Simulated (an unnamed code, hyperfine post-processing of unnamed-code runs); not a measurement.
# 7Li NMR of paramagnetic Rb2LiFeF6, part 2 of 2

Aim: the shifts that the unpaired electrons of Fe give to the NMR lines of 7Li, 19F and 87Rb in Rb2LiFeF6 at 330 K.

DFT, PBEsol+U, plane-wave PAW, default files, collinear spin, scalar-relativistic.

So far: The starting structure; The ferromagnetic state.

**3. Spin flips**

Above the ordering point the moments are not free: their couplings set the Weiss constant, which scales every shift. Reversing one ion measures these couplings, and shows at once how much of each shift that ion sends.

input.yaml reads:

```yaml
crystal:
  lattice:
    - [2.94, 1.6974097914, 9.5966666667]
    - [-2.94, 1.6974097914, 9.5966666667]
    - [0.0, -3.3948195828, 9.5966666667]
  atoms:
    - { symbol: Rb, position: [0.8724900945, 0.8724900945, 0.8724900945] }
    - { symbol: Rb, position: [0.1275099055, 0.1275099055, 0.1275099055] }
    - { symbol: Rb, position: [0.7169570352, 0.7169570352, 0.7169570352] }
    - { symbol: Rb, position: [0.2830429648, 0.2830429648, 0.2830429648] }
    - { symbol: Fe, position: [0.5, 0.5, 0.5], spin: -4.0 }
    - { symbol: Fe, position: [0.0, 0.0, 0.0], spin: 4.0 }
    - { symbol: F, position: [0.8029105407, 0.8029105407, 0.2784413015] }
    - { symbol: F, position: [0.2784413015, 0.8029105407, 0.8029105407] }
    - { symbol: F, position: [0.8029105407, 0.2784413015, 0.8029105407] }
    - { symbol: F, position: [0.7215586985, 0.1970894593, 0.1970894593] }
    - { symbol: F, position: [0.1970894593, 0.1970894593, 0.7215586985] }
    - { symbol: F, position: [0.1970894593, 0.7215586985, 0.1970894593] }
    - { symbol: F, position: [0.3908198827, 0.3908198827, 0.8423531207] }
    - { symbol: F, position: [0.8423531207, 0.3908198827, 0.3908198827] }
    - { symbol: F, position: [0.3908198827, 0.8423531207, 0.3908198827] }
    - { symbol: F, position: [0.1576468793, 0.6091801173, 0.6091801173] }
    - { symbol: F, position: [0.6091801173, 0.6091801173, 0.1576468793] }
    - { symbol: F, position: [0.6091801173, 0.1576468793, 0.6091801173] }
    - { symbol: Li, position: [0.5964251304, 0.5964251304, 0.5964251304] }
    - { symbol: Li, position: [0.4035748696, 0.4035748696, 0.4035748696] }
magnetization:
  spin_polarized: true
kpoints:
  mp_grid: { grid: [5, 5, 5] }
scf:
  lower_state_search: "off"
  occupations: { method: fermi_dirac, width: 0.02 }
hamiltonian:
  xc: pbesol
  hubbard: [{ species: Fe, l: d, u_eff: 4 }]
output:
  efg:
    contact_densities: true
    quadrupole_moments_barn: { Rb: 0.1335, Li: -0.0401 }
  forces: false
```

The run is started by

```bash
$ dft run input.yaml --threads 4 --pin off --max-ram 16384MiB --backend cpu --events-out ev --progress --plain --runs-dir out
```

Log:

```text
[a pick of lines, long numbers rounded; other set-up, energy and force rows are left out]
[...]
atom   1  Rb V_zz =    +0.795014   η = 0.0000   by run symmetry: allowed   C_q = +2.5663 MHz
[...]
atom   2  Rb V_zz =    +0.795014   η = 0.0000   by run symmetry: allowed   C_q = +2.5663 MHz
[...]
atom   3  Rb V_zz =    +0.384246   η = 0.0000   by run symmetry: allowed   C_q = +1.2404 MHz
[...]
atom   4  Rb V_zz =    +0.384246   η = 0.0000   by run symmetry: allowed   C_q = +1.2404 MHz
[...]
atom   5  Fe V_zz =    -2.131957   η = 0.0000   by run symmetry: allowed
[...]
atom   6  Fe V_zz =    +0.819016   η = 0.0000   by run symmetry: allowed
[...]
atom   7  F  V_zz =    +7.361672   η = 0.0145   by run symmetry: allowed
[...]
atom   8  F  V_zz =    +7.361672   η = 0.0145   by run symmetry: allowed
[...]
atom   9  F  V_zz =    +7.361672   η = 0.0145   by run symmetry: allowed
[...]
atom  10  F  V_zz =    +7.361672   η = 0.0145   by run symmetry: allowed
[...]
atom  11  F  V_zz =    +7.361672   η = 0.0145   by run symmetry: allowed
[...]
atom  12  F  V_zz =    +7.361672   η = 0.0145   by run symmetry: allowed
[...]
atom  13  F  V_zz =    +5.726080   η = 0.2468   by run symmetry: allowed
[...]
atom  14  F  V_zz =    +5.726080   η = 0.2468   by run symmetry: allowed
[...]
atom  15  F  V_zz =    +5.726080   η = 0.2468   by run symmetry: allowed
[...]
atom  16  F  V_zz =    +5.726080   η = 0.2468   by run symmetry: allowed
[...]
atom  17  F  V_zz =    +5.726080   η = 0.2468   by run symmetry: allowed
[...]
atom  18  F  V_zz =    +5.726080   η = 0.2468   by run symmetry: allowed
[...]
atom  19  Li V_zz =    +0.056559   η = 0.0000   by run symmetry: allowed   C_q = -0.0548 MHz
[...]
atom  20  Li V_zz =    +0.056559   η = 0.0000   by run symmetry: allowed   C_q = -0.0548 MHz
[...]
Occupation matrices written to <dir>
```

The job ended after 32 s (4 threads of Arm Neoverse V1, shared host; peak memory 1.6 GiB).

The parallel state has -31793.4127 eV at zero smearing. Each flip reverses one ion with all its periodic images. It gives an energy and, by half the change of the contact field, the share of that set of ions in each shift at 330 K (ppm; atoms of one site can get unlike shares):

```csv
atom reversed,energy (eV),change (meV),Li,F(1),F(2),Rb(1),Rb(2)
Fe5,-31793.4144,-1.6,-29,120,15800,-378,3920
Fe6,-31793.4144,-1.6,907,16600,129,-81,259
```

In mean-field theory Θ = ΔE (S + 1) / (6 S k_B), as a plain mean over the flips, not weighted by how often each ion occurs: Θ = -4 K. Couplings between an ion and its own images are missing, and in this cell images lie no farther than 1.2 times the shortest distance between magnetic ions, so couplings that may matter are lost and this Θ is not relied on. Θ = 0 is used for the shifts.

**4. Cost against result**

Spin transfer to the ligands hangs on how far the functional delocalises the open shell, so other levels show how much the fields depend on it.

Contact fields (T) with all moments parallel; times on 4 threads of Arm Neoverse V1, shared host.

```csv
level,moment (μB),time,Li,F(1),F(2),Rb(1),Rb(2)
PBEsol +U Fe 4 eV,10.00,55 s,0.185,3.52,3.36,-0.0965,0.880
LDA +U Fe 5.3 eV,10.00,32 s,0.169,3.19,3.05,-0.0931,0.847
PBEsol +U Fe 5.3 eV,10.00,31 s,0.177,3.38,3.25,-0.0793,0.842
```

**5. Scaling to the paramagnet**

The shift is δ = B · g μB (S + 1) / (3 k_B (T − Θ)) with g = 2; at 330 K and Θ = 0 K one tesla gives 4749 ppm. The anisotropy is a sum over point dipoles on the Fe ions, scaled alike; on atoms bound to Fe, spin in their own p shell adds an anisotropy that this leaves out.

```csv
site,nucleus,δ_iso (ppm),reduced anisotropy (ppm),asymmetry
Li,7Li,878,1720,0.00
F(1),19F,16700,5940,0.03
F(2),19F,16000,5750,0.00
Rb(1),87Rb,-458,-103,0.00
Rb(2),87Rb,4180,-399,0.00
```

The reduced anisotropy is δ_zz − δ_iso, with zz the principal value farthest from δ_iso. The Weiss constant adds its own doubt: exchange couplings from semilocal functionals with a U can miss even their sign, and a Θ lower by 100 K would lower every shift by 23 %.

7Li MAS at 9.4 T (155.6 MHz), 20 kHz, 330 K; contact and dipolar shift alone, no orbital or quadrupolar part; lines under 1.5 % of the strongest are left out. Lines of the NMR spectrum (strongest = 100):

```csv
position (ppm),label,intensity
-279.3,Li -9,3.2
-150.7,Li -8,10
-22.1,Li -7,37
106.4,Li -6,91
235.0,Li -5,100
363.6,Li -4,69
492.2,Li -3,45
620.7,Li -2,19
749.3,Li -1,30
877.9,Li centre,44
1006.5,Li +1,31
1135.0,Li +2,22
1263.6,Li +3,28
1392.2,Li +4,28
1520.7,Li +5,19
1649.3,Li +6,32
1777.9,Li +7,15
1906.5,Li +8,21
2035.0,Li +9,23
2163.6,Li +10,26
2292.2,Li +11,22
2420.8,Li +12,14
2549.3,Li +13,7.9
2677.9,Li +14,3.7
```

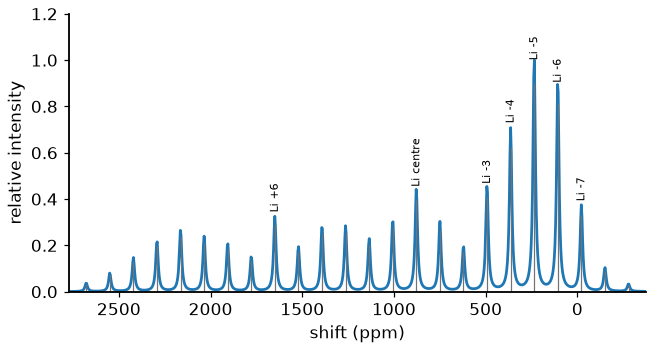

The NMR spectrum, broadened with Lorentzians of width 16 ppm; bars mark the lines.

87Rb MAS at 9.4 T (131.4 MHz), 20 kHz, 330 K; contact and dipolar shift alone, no orbital or quadrupolar part; lines under 1.5 % of the strongest are left out. Lines of the NMR spectrum (strongest = 100):

```csv
position (ppm),label,intensity
-610.5,Rb(1) -1,2.8
-458.3,Rb(1) centre,100
-306.1,Rb(1) +1,3.5
3720.8,Rb(2) -3,2.1
3872.9,Rb(2) -2,11
4025.1,Rb(2) -1,14
4177.3,Rb(2) centre,40
4329.5,Rb(2) +1,34
4481.6,Rb(2) +2,4.6
```

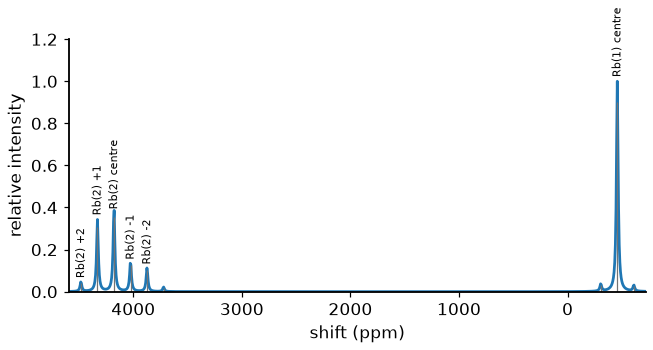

The NMR spectrum, broadened with Lorentzians of width 19 ppm; bars mark the lines.

**6. Summary of results**

```yaml
spin_of_fe: 2.50
weiss_constant_mean_field_rough_not_used: -4 K
7li_contact_shift_at_330_k_theta_0_k: 878 ppm
19f_contact_shift_at_330_k_theta_0_k: 16700, 16000 ppm
87rb_contact_shift_at_330_k_theta_0_k: -458, 4180 ppm
```

What this shows: At 330 K the Fe moments shift 7Li on Li by 878 ppm, 19F on F(1) by 16700 ppm, 19F on F(2) by 16000 ppm, 87Rb on Rb(1) by -458 ppm and 87Rb on Rb(2) by 4180 ppm, scaled with a pure Curie law. No measured Weiss constant is at hand, and the one from single flips is too rough to scale with, so the shifts are given for a pure Curie law; each 30 K of Θ would move them by about 9 %. Over the levels shown that keep the moment, the field at Li runs from 0.169 T (LDA +U Fe 5.3 eV) to 0.185 T (PBEsol +U Fe 4 eV). 1 further run of this session (trial settings, or flips that did not finish) is not shown. All this holds only well above the ordering temperature and the strongest exchange, neither of which is computed. The orbital (chemical) shift and the pseudocontact shift from g anisotropy are not included. For anions bound to the magnetic ion the point-dipole anisotropy lacks the spin in their own p orbitals, and their lines are broad and relax fast. On F(1) and F(2) total and valence fields differ by over a quarter of the total (by up to 0.51 times the total); that core part hangs on the functional and on the program's treatment of the cores, and where it exceeds the total neither size nor sign of the shift is settled. The dipole sum is for a spherical crystallite; bulk susceptibility, which broadens real lines, and quadrupolar couplings are left out.

[Logs are printed without paths, hosts, clocks, repeated set-up lines and the standing remarks that a program may print on its own settings, such as how far it seeks lower states.]

[Hosts, paths, dates, database ids (printed as entryN), source tags and the programs' standing remarks are cut or masked in the printed files.]
